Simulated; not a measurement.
# Run report: C2H8OSSi, molecular dynamics (part 1 of 2)

C2H8OSSi, SMILES [SiH3]COCS, computed with RKS r2SCAN-rvv10/def2-SVP.

The geometry comes from this level: PBE0-D4/def2-TZVP. Figures and captions count atoms from 1; the log counts them from 0 in places.

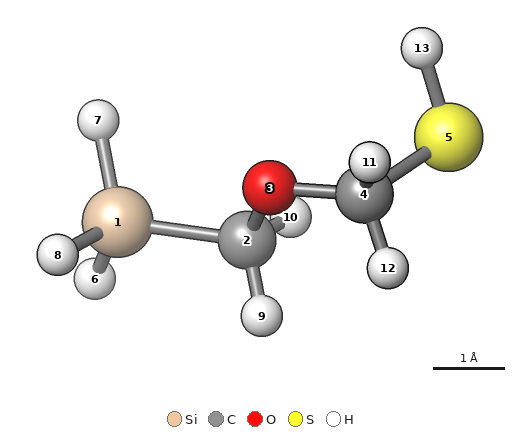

The starting structure (ball-and-stick view, seen at a tilt; atoms are numbered from 1 in the order of the input).

The input
```yaml
crystal:
  periodic: [false, false, false]
  atoms:
    - {symbol: Si, position_ang: [-1.709889, 0.865483, 1.140026]}
    - {symbol: C, position_ang: [-0.474795, 0.458120, -0.226166]}
    - {symbol: O, position_ang: [0.153141, -0.772399, 0.079144]}
    - {symbol: C, position_ang: [1.105523, -1.172638, -0.851101]}
    - {symbol: S, position_ang: [2.615588, -0.158760, -0.908365]}
    - {symbol: H, position_ang: [-2.370225, 2.152507, 0.792617]}
    - {symbol: H, position_ang: [-1.009173, 1.007092, 2.441493]}
    - {symbol: H, position_ang: [-2.739941, -0.199437, 1.245614]}
    - {symbol: H, position_ang: [-0.990121, 0.397118, -1.197339]}
    - {symbol: H, position_ang: [0.270639, 1.261140, -0.308160]}
    - {symbol: H, position_ang: [1.373695, -2.199768, -0.609027]}
    - {symbol: H, position_ang: [0.710665, -1.134434, -1.874560]}
    - {symbol: H, position_ang: [3.085295, -0.538724, 0.290524]}
basis:
  gaussian: {orbitals: def2-SVP}
hamiltonian: {xc: {name: r2SCAN}, dispersion: rvv10}
md: {timestep: 0.5 fs, n_steps: 50, ensemble: nve, temperature: 300, initial_velocities: maxwell_boltzmann, seed: 679}
```

Hardware: 4 threads of Arm Neoverse V2, 23 GiB of memory available, shared host.

Run as:
```bash
dft run in.yaml --threads 4 --pin off --events-out ev --progress --plain --max-ram 10444MiB
```

What the program printed
```
Functional definition: r2SCAN+rVV10
  name "r2SCAN+rVV10"
  cite "Furness, Kaplan, Ning, Perdew & Sun, J. Phys. Chem. Lett. 11, 8208 (2020) doi:10.1021/acs.jpclett.0c02405"
  cite "Furness, Kaplan, Ning, Perdew & Sun, J. Phys. Chem. Lett. 11, 9248 (2020) doi:10.1021/acs.jpclett.0c03077"
  cite "Vydrov & Van Voorhis, J. Chem. Phys. 133, 244103 (2010) doi:10.1063/1.3521275"
  cite "Sabatini, Gorni & de Gironcoli, Phys. Rev. B 87, 041108(R) (2013) doi:10.1103/PhysRevB.87.041108"
  cite "Ning et al., Phys. Rev. B 106, 075422 (2022) doi:10.1103/PhysRevB.106.075422"
  parent "r2scan"
  parameter k0 = 0.174
  parameter k1 = 0.065
  parameter a1 = 4.9479
  exchange = r2scan_x(k0 = k0, k1 = k1, a1 = a1)
  correlation = r2scan_c + rvv10(11.95, 0.0093)
1324 factors; their error is unknown
mean field evaluation 1: about -22943.5418 eV, gradient 4.5e1 eV
mean field evaluation 2: about -22936.6938 eV, gradient 7.0e1 eV
mean field evaluation 4: about -22948.4261 eV, gradient 4.5e0 eV
mean field evaluation 8: about -22948.4699 eV, gradient 6.7e-2 eV
mean field evaluation 16: about -22948.3889 eV, gradient 5.5e-5 eV
mean field -22948.38887185 eV, -843.3377360637 hartree, gradient 1.6e-5 eV, S^2 0.000000; 0 other end points of the search recorded, 0 dependent functions left out
the calculation of the forces begins
reference -22948.38888311 eV, -843.3377364778 hartree; 29, 29 occupied and 89, 89 virtual orbitals, 1324 factors
md step     0: t =     0.00 fs  T =   300.0 K  F+E_penalty+E_count = -22948.38887185 eV  E_kin = 0.426558 eV  conserved = -22947.96231385 eV  (28 SCF iters)
these checks for a lower state are left out or cut short: starts, cluster_reference, orbital_swaps, neighbouring_geometries, increment
1324 factors; their error is unknown
mean field -22948.39133619 eV, -843.3378266268 hartree, gradient 1.7e-5 eV, S^2 0.000000; 0 other end points of the search recorded, 0 dependent functions left out
the calculation of the forces begins
reference -22948.39134747 eV, -843.3378270411 hartree; 29, 29 occupied and 89, 89 virtual orbitals, 1324 factors
md step     1: t =     0.50 fs  T =   301.7 K  F+E_penalty+E_count = -22948.39133619 eV  E_kin = 0.428918 eV  conserved = -22947.96241823 eV  (31 SCF iters)
[... from here on the SCF iterations and repeated set-up lines of each step are left out, up to the last step ...]
md step     2: t =     1.00 fs  T =   296.2 K  F+E_penalty+E_count = -22948.38355100 eV  E_kin = 0.421154 eV  conserved = -22947.96239660 eV  (31 SCF iters)
md step     3: t =     1.50 fs  T =   283.8 K  F+E_penalty+E_count = -22948.36582767 eV  E_kin = 0.403567 eV  conserved = -22947.96226034 eV  (31 SCF iters)
md step     4: t =     2.00 fs  T =   266.0 K  F+E_penalty+E_count = -22948.34029278 eV  E_kin = 0.378245 eV  conserved = -22947.96204815 eV  (31 SCF iters)
md step     5: t =     2.50 fs  T =   245.1 K  F+E_penalty+E_count = -22948.31029144 eV  E_kin = 0.348480 eV  conserved = -22947.96181101 eV  (31 SCF iters)
md step     6: t =     3.00 fs  T =   223.6 K  F+E_penalty+E_count = -22948.27957903 eV  E_kin = 0.317979 eV  conserved = -22947.96159986 eV  (31 SCF iters)
md step     7: t =     3.50 fs  T =   204.0 K  F+E_penalty+E_count = -22948.25151939 eV  E_kin = 0.290066 eV  conserved = -22947.96145359 eV  (31 SCF iters)
md step     8: t =     4.00 fs  T =   187.8 K  F+E_penalty+E_count = -22948.22845675 eV  E_kin = 0.267062 eV  conserved = -22947.96139480 eV  (31 SCF iters)
md step     9: t =     4.50 fs  T =   175.8 K  F+E_penalty+E_count = -22948.21135017 eV  E_kin = 0.249923 eV  conserved = -22947.96142712 eV  (32 SCF iters)
md step    10: t =     5.00 fs  T =   167.5 K  F+E_penalty+E_count = -22948.19971514 eV  E_kin = 0.238180 eV  conserved = -22947.96153483 eV  (31 SCF iters)
md step    11: t =     5.50 fs  T =   161.9 K  F+E_penalty+E_count = -22948.19187726 eV  E_kin = 0.230192 eV  conserved = -22947.96168477 eV  (32 SCF iters)
md step    12: t =     6.00 fs  T =   157.3 K  F+E_penalty+E_count = -22948.18550513 eV  E_kin = 0.223673 eV  conserved = -22947.96183168 eV  (32 SCF iters)
md step    13: t =     6.50 fs  T =   152.2 K  F+E_penalty+E_count = -22948.17833605 eV  E_kin = 0.216409 eV  conserved = -22947.96192694 eV  (31 SCF iters)
md step    14: t =     7.00 fs  T =   145.6 K  F+E_penalty+E_count = -22948.16893927 eV  E_kin = 0.207006 eV  conserved = -22947.96193295 eV  (31 SCF iters)
md step    15: t =     7.50 fs  T =   137.5 K  F+E_penalty+E_count = -22948.15729079 eV  E_kin = 0.195451 eV  conserved = -22947.96183953 eV  (32 SCF iters)
md step    16: t =     8.00 fs  T =   128.9 K  F+E_penalty+E_count = -22948.14491536 eV  E_kin = 0.183244 eV  conserved = -22947.96167166 eV  (31 SCF iters)
md step    17: t =     8.50 fs  T =   121.7 K  F+E_penalty+E_count = -22948.13446190 eV  E_kin = 0.172972 eV  conserved = -22947.96148994 eV  (31 SCF iters)
md step    18: t =     9.00 fs  T =   117.7 K  F+E_penalty+E_count = -22948.12877308 eV  E_kin = 0.167409 eV  conserved = -22947.96136442 eV  (29 SCF iters)
md step    19: t =     9.50 fs  T =   118.5 K  F+E_penalty+E_count = -22948.12980044 eV  E_kin = 0.168454 eV  conserved = -22947.96134622 eV  (31 SCF iters)
md step    20: t =    10.00 fs  T =   124.0 K  F+E_penalty+E_count = -22948.13782190 eV  E_kin = 0.176379 eV  conserved = -22947.96144307 eV  (30 SCF iters)
md step    21: t =    10.50 fs  T =   133.4 K  F+E_penalty+E_count = -22948.15131615 eV  E_kin = 0.189697 eV  conserved = -22947.96161874 eV  (30 SCF iters)
md step    22: t =    11.00 fs  T =   144.7 K  F+E_penalty+E_count = -22948.16751539 eV  E_kin = 0.205703 eV  conserved = -22947.96181244 eV  (31 SCF iters)
md step    23: t =    11.50 fs  T =   155.7 K  F+E_penalty+E_count = -22948.18334181 eV  E_kin = 0.221375 eV  conserved = -22947.96196666 eV  (31 SCF iters)
md step    24: t =    12.00 fs  T =   164.8 K  F+E_penalty+E_count = -22948.19630832 eV  E_kin = 0.234261 eV  conserved = -22947.96204737 eV  (31 SCF iters)
md step    25: t =    12.50 fs  T =   170.9 K  F+E_penalty+E_count = -22948.20507118 eV  E_kin = 0.243022 eV  conserved = -22947.96204895 eV  (31 SCF iters)
md step    26: t =    13.00 fs  T =   174.1 K  F+E_penalty+E_count = -22948.20954090 eV  E_kin = 0.247553 eV  conserved = -22947.96198744 eV  (32 SCF iters)
md step    27: t =    13.50 fs  T =   174.9 K  F+E_penalty+E_count = -22948.21063884 eV  E_kin = 0.248747 eV  conserved = -22947.96189230 eV  (31 SCF iters)
md step    28: t =    14.00 fs  T =   174.5 K  F+E_penalty+E_count = -22948.20985043 eV  E_kin = 0.248057 eV  conserved = -22947.96179340 eV  (31 SCF iters)
md step    29: t =    14.50 fs  T =   173.7 K  F+E_penalty+E_count = -22948.20873708 eV  E_kin = 0.247019 eV  conserved = -22947.96171766 eV  (31 SCF iters)
md step    30: t =    15.00 fs  T =   173.6 K  F+E_penalty+E_count = -22948.20850120 eV  E_kin = 0.246818 eV  conserved = -22947.96168325 eV  (31 SCF iters)
md step    31: t =    15.50 fs  T =   174.4 K  F+E_penalty+E_count = -22948.20968013 eV  E_kin = 0.247980 eV  conserved = -22947.96170038 eV  (31 SCF iters)
md step    32: t =    16.00 fs  T =   176.0 K  F+E_penalty+E_count = -22948.21200101 eV  E_kin = 0.250236 eV  conserved = -22947.96176525 eV  (31 SCF iters)
md step    33: t =    16.50 fs  T =   177.6 K  F+E_penalty+E_count = -22948.21444316 eV  E_kin = 0.252582 eV  conserved = -22947.96186133 eV  (31 SCF iters)
md step    34: t =    17.00 fs  T =   178.3 K  F+E_penalty+E_count = -22948.21551365 eV  E_kin = 0.253554 eV  conserved = -22947.96195998 eV  (31 SCF iters)
md step    35: t =    17.50 fs  T =   177.0 K  F+E_penalty+E_count = -22948.21371279 eV  E_kin = 0.251688 eV  conserved = -22947.96202440 eV  (31 SCF iters)
md step    36: t =    18.00 fs  T =   173.1 K  F+E_penalty+E_count = -22948.20810129 eV  E_kin = 0.246078 eV  conserved = -22947.96202366 eV  (31 SCF iters)
md step    37: t =    18.50 fs  T =   166.6 K  F+E_penalty+E_count = -22948.19878402 eV  E_kin = 0.236841 eV  conserved = -22947.96194262 eV  (29 SCF iters)
md step    38: t =    19.00 fs  T =   158.5 K  F+E_penalty+E_count = -22948.18710991 eV  E_kin = 0.225312 eV  conserved = -22947.96179746 eV  (31 SCF iters)
md step    39: t =    19.50 fs  T =   150.3 K  F+E_penalty+E_count = -22948.17540736 eV  E_kin = 0.213773 eV  conserved = -22947.96163394 eV  (31 SCF iters)
md step    40: t =    20.00 fs  T =   144.0 K  F+E_penalty+E_count = -22948.16626753 eV  E_kin = 0.204756 eV  conserved = -22947.96151142 eV  (31 SCF iters)
md step    41: t =    20.50 fs  T =   140.8 K  F+E_penalty+E_count = -22948.16161580 eV  E_kin = 0.200137 eV  conserved = -22947.96147860 eV  (31 SCF iters)
md step    42: t =    21.00 fs  T =   141.0 K  F+E_penalty+E_count = -22948.16196724 eV  E_kin = 0.200419 eV  conserved = -22947.96154827 eV  (31 SCF iters)
md step    43: t =    21.50 fs  T =   143.9 K  F+E_penalty+E_count = -22948.16623010 eV  E_kin = 0.204538 eV  conserved = -22947.96169239 eV  (31 SCF iters)
md step    44: t =    22.00 fs  T =   147.9 K  F+E_penalty+E_count = -22948.17214787 eV  E_kin = 0.210293 eV  conserved = -22947.96185463 eV  (31 SCF iters)
md step    45: t =    22.50 fs  T =   151.3 K  F+E_penalty+E_count = -22948.17716515 eV  E_kin = 0.215188 eV  conserved = -22947.96197669 eV  (31 SCF iters)
md step    46: t =    23.00 fs  T =   152.8 K  F+E_penalty+E_count = -22948.17932239 eV  E_kin = 0.217300 eV  conserved = -22947.96202289 eV  (31 SCF iters)
md step    47: t =    23.50 fs  T =   151.8 K  F+E_penalty+E_count = -22948.17783185 eV  E_kin = 0.215845 eV  conserved = -22947.96198655 eV  (31 SCF iters)
md step    48: t =    24.00 fs  T =   148.6 K  F+E_penalty+E_count = -22948.17320295 eV  E_kin = 0.211316 eV  conserved = -22947.96188675 eV  (31 SCF iters)
md step    49: t =    24.50 fs  T =   144.3 K  F+E_penalty+E_count = -22948.16697008 eV  E_kin = 0.205215 eV  conserved = -22947.96175514 eV  (31 SCF iters)
these checks for a lower state are left out or cut short: starts, cluster_reference, orbital_swaps, neighbouring_geometries, increment
1324 factors; their error is unknown
mean field -22948.16119377 eV, -843.3293690487 hartree, gradient 1.8e-5 eV, S^2 0.000000; 0 other end points of the search recorded, 0 dependent functions left out
the calculation of the forces begins
reference -22948.16120514 eV, -843.3293694665 hartree; 29, 29 occupied and 89, 89 virtual orbitals, 1324 factors
1324 factors; their error is unknown
mean field evaluation 416: about -22948.2412 eV, gradient 2.5e-1 eV
mean field -22948.16119377 eV, -843.3293690487 hartree, gradient 1.8e-5 eV, S^2 0.000000; 1 other end points of the search recorded, 0 dependent functions left out
the calculation of the forces begins
reference -22948.16120514 eV, -843.3293694665 hartree; 29, 29 occupied and 89, 89 virtual orbitals, 1324 factors
md step    50: t =    25.00 fs  T =   140.4 K  F+E_penalty+E_count = -22948.16119377 eV  E_kin = 0.199567 eV  conserved = -22947.96162691 eV  (29 SCF iters)
```

Run time: the run behind this (13 atoms in its input) took 3.2 min of wall time on 4 threads of Arm Neoverse V2. The machine was shared, so the time is rough. The program was a development build.
